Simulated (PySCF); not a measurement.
**1,3,5-trifluorobenzene (C6H3F3): NMR shifts**

Wanted: the NMR shifts of 1,3,5-trifluorobenzene (C6H3F3) (`Fc1cc(F)cc(F)c1`), by calculation.

Programs: PySCF 2.14.0, with density-fitted response routines of our own. Each step states its level of theory. These are calculated values for one molecule in the gas phase, unless marked as measured. Atoms are numbered from 0 throughout.

**The experiment to reproduce.**

From G. Saielli, R. Bini, A. Bagno, Computational 19F NMR. 2. Organic compounds, RSC Adv. 2014, ESI (exp. from Berger-Braun-Kalinowski 1994 and Everett 1995): ¹⁹F shift of F0, F4, F7 against CFCl3 (phase not stated) -108 ppm.

The runs below are set against these values where they give the same quantity.

## 1. The starting structure

12 atoms, charge 0, multiplicity 1; geometry from: GFN2-xTB.

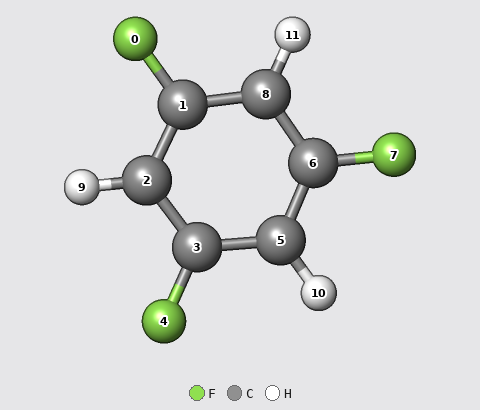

The starting geometry (fluorine green, carbon grey, hydrogen white), atoms numbered.

## 2. Nuclear shieldings: PBE0/pcSseg-1

Job settings and geometry (Å):

```
{"job": {"kind": "nmr", "xc": "PBE0", "basis": "pcSseg-1"}, "charge": 0, "multiplicity": 1}
F     -0.360665     2.674460     0.207835
C     -0.181908     1.350313     0.103610
C      1.108956     0.853542     0.058689
C      1.264287    -0.517310    -0.049651
F      2.503701    -1.025598    -0.094224
C      0.186763    -1.383300    -0.112910
C     -1.081544    -0.832553    -0.061688
F     -2.142338    -1.649695    -0.117997
C     -1.295074     0.530295     0.046036
H      1.961729     1.509706     0.107134
H      0.328862    -2.447578    -0.197660
H     -2.291571     0.937033     0.084799
```

Method: GIAO PBE0/pcSseg-1 NMR shielding, non-relativistic, gas phase.

The program printed:

```text
coarse grid: 11640 points
cycle   1  E = -529.1964960202  dE =  1.734e+00  |g| = 7.175e-01  |ddm| = 3.469e+00
cycle   2  E = -529.1340578451  dE =  6.244e-02  |g| = 9.753e-01  |ddm| = 1.323e+00
cycle   3  E = -529.2832618336  dE = -1.492e-01  |g| = 9.623e-02  |ddm| = 8.090e-01
cycle   4  E = -529.2847732776  dE = -1.511e-03  |g| = 3.956e-02  |ddm| = 9.253e-02
cycle   5  E = -529.2850898053  dE = -3.165e-04  |g| = 9.643e-03  |ddm| = 4.018e-02
cycle   6  E = -529.2851093569  dE = -1.955e-05  |g| = 1.765e-03  |ddm| = 7.990e-03
cycle   7  E = -529.2851099967  dE = -6.398e-07  |g| = 1.823e-04  |ddm| = 1.412e-03
final grid: 118176 points
cycle   8  E = -529.3560623369  dE = -3.859e-05  |g| = 7.608e-03  |ddm| = 3.644e-02
cycle   9  E = -529.3560502988  dE =  1.204e-05  |g| = 1.168e-02  |ddm| = 1.555e-02
cycle  10  E = -529.3560746985  dE = -2.440e-05  |g| = 1.020e-03  |ddm| = 9.722e-03
cycle  11  E = -529.3560748880  dE = -1.896e-07  |g| = 1.524e-04  |ddm| = 9.358e-04
cycle  12  E = -529.3560748917  dE = -3.664e-09  |g| = 4.163e-05  |ddm| = 1.284e-04
cycle  13  E = -529.3560748920  dE = -2.926e-10  |g| = 2.286e-05  |ddm| = 4.591e-05
converged SCF energy = -529.3560748920

GIAO shielding tensors (ppm)
atom      isotropic    diamagn.    paramagn.     s11        s22        s33       span
  0 F      279.944     477.704    -197.760    193.341    284.719    361.773    168.432
  1 C       13.195     253.810    -240.614    -71.705     25.806     85.485    157.190
  2 C       81.191     257.014    -175.823     19.258     64.071    160.243    140.985
  3 C       13.174     253.817    -240.642    -71.737     25.791     85.469    157.206
  4 F      279.919     477.704    -197.785    193.287    284.759    361.712    168.424
  5 C       81.165     257.022    -175.856     19.170     64.112    160.215    141.045
  6 C       13.169     253.844    -240.675    -71.885     25.892     85.499    157.385
  7 F      279.930     477.716    -197.785    193.425    284.830    361.536    168.111
  8 C       81.199     257.019    -175.821     19.233     64.111    160.252    141.019
  9 H       24.840      29.581      -4.740     21.188     25.850     27.483      6.295
 10 H       24.840      29.590      -4.749     21.187     25.845     27.489      6.302
 11 H       24.842      29.588      -4.746     21.190     25.849     27.487      6.298
```

It took 18 s on 1 thread, shared host.

Shifts follow as δ = σ(reference) − σ, with reference shieldings (ppm) from runs at the same level and on the same kind of geometry: ¹H TMS 31.72, ¹³C TMS 186.9, ¹⁹F CFCl3 170.9. The references are single molecules in the gas phase, so shifts against H2O, NH3, PH3, H3PO4 or CFCl3 are not on the usual liquid scales and can be off by tens of ppm. Atoms listed in one row are averaged.

| atoms | environment | σ (ppm) | δ (ppm) | δ scaled to CDCl3 | measured |
| --- | --- | --- | --- | --- | --- |
| C1, C3, C6 | aromatic carbon bearing fluorine | 13.2 | 173.7 | 167.7 | – |
| C2, C5, C8 | aromatic CH | 81.2 | 105.7 | 101.3 | – |
| H9, H10, H11 | hydrogen on an aromatic CH | 24.84 | 6.88 | 6.59 | – |
| F0, F4, F7 | aryl fluorine | 279.9 | -109.0 | – | -108.0 |

The scaled column applies a straight-line fit of computed shieldings to shifts measured in CDCl3, and one for carbons that bear F (root-mean-square error 0.16 ppm for H, 1.9 ppm for C).

Sources of the measured values: G. Saielli, R. Bini, A. Bagno, Computational 19F NMR. 2. Organic compounds, RSC Adv. 2014, ESI (exp. from Berger-Braun-Kalinowski 1994 and Everett 1995), against CFCl3.

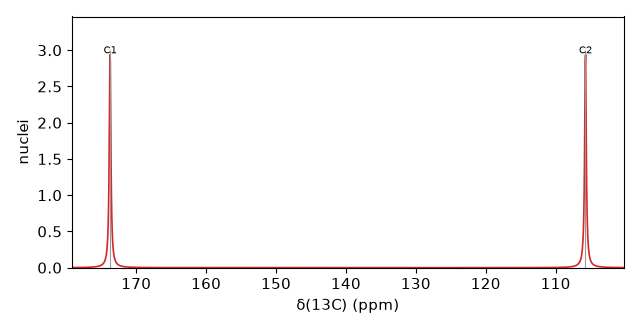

¹³C lines at the computed shifts, without couplings. Lines are broadened to a width of 0.27 ppm (Lorentzian).

Charges from the same density, by scheme (e):

| atoms | Mulliken | IAO | Hirshfeld | ESP fit |
| --- | --- | --- | --- | --- |
| F0, F4, F7 | -0.27 | -0.26 | -0.07 | -0.19 |
| C1, C3, C6 | 0.34 | 0.32 | 0.10 | 0.53 |
| C2, C5, C8 | -0.20 | -0.25 | -0.09 | -0.59 |

Hirshfeld charges:

| atom | value (e) |
| --- | --- |
| F0 | -0.07 |
| C1 | 0.10 |
| C2 | -0.09 |
| C3 | 0.10 |
| F4 | -0.07 |
| C5 | -0.09 |
| C6 | 0.10 |
| F7 | -0.07 |
| C8 | -0.09 |
| H9 | 0.06 |
| H10 | 0.06 |
| H11 | 0.06 |

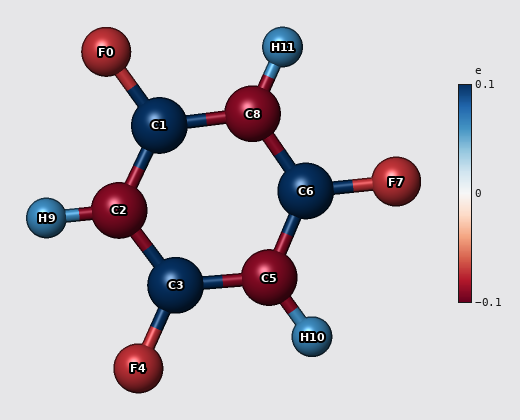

Hirshfeld charges, as colours on the atoms.

Mayer bond orders: F0–C1 0.88, C1–C2 1.40, C2–C3 1.40, C3–F4 0.88, C3–C5 1.40, C5–C6 1.40, C6–F7 0.88, C6–C8 1.40, C8–C1 1.40.

Ring of atoms C1, C2, C3, C5, C6, C8: NICS(0) -13.1, NICS(1) -11.2, NICS(1)zz -25.8 ppm (means of both faces).

## 3. Outcome

```
                                                                 quantity                    value
  ¹³C shifts against TMS (PBE0/pcSseg-1, means over atoms taken as alike)         173.7, 105.7 ppm
   ¹H shifts against TMS (PBE0/pcSseg-1, means over atoms taken as alike)                 6.88 ppm
¹⁹F shifts against CFCl3 (PBE0/pcSseg-1, means over atoms taken as alike)               -109.0 ppm
                                 measured, and computed on the same scale  F0 δ -108.0, -109.0 ppm
```

**Reading.** At PBE0/pcSseg-1: Shielding is most anisotropic at F0, F4, F7 (span 168 ppm, paramagnetic term -198 ppm). The one measured ¹⁹F shift is missed by -1.0 ppm (computed less measured, unscaled). Vibration, temperature and solvent are missing from the calculation, and it holds one conformer, so part of the miss against the measured shifts is not the functional's. NICS(1)zz of -26 ppm above the planar ring from C1 marks a diatropic (aromatic) ring current.
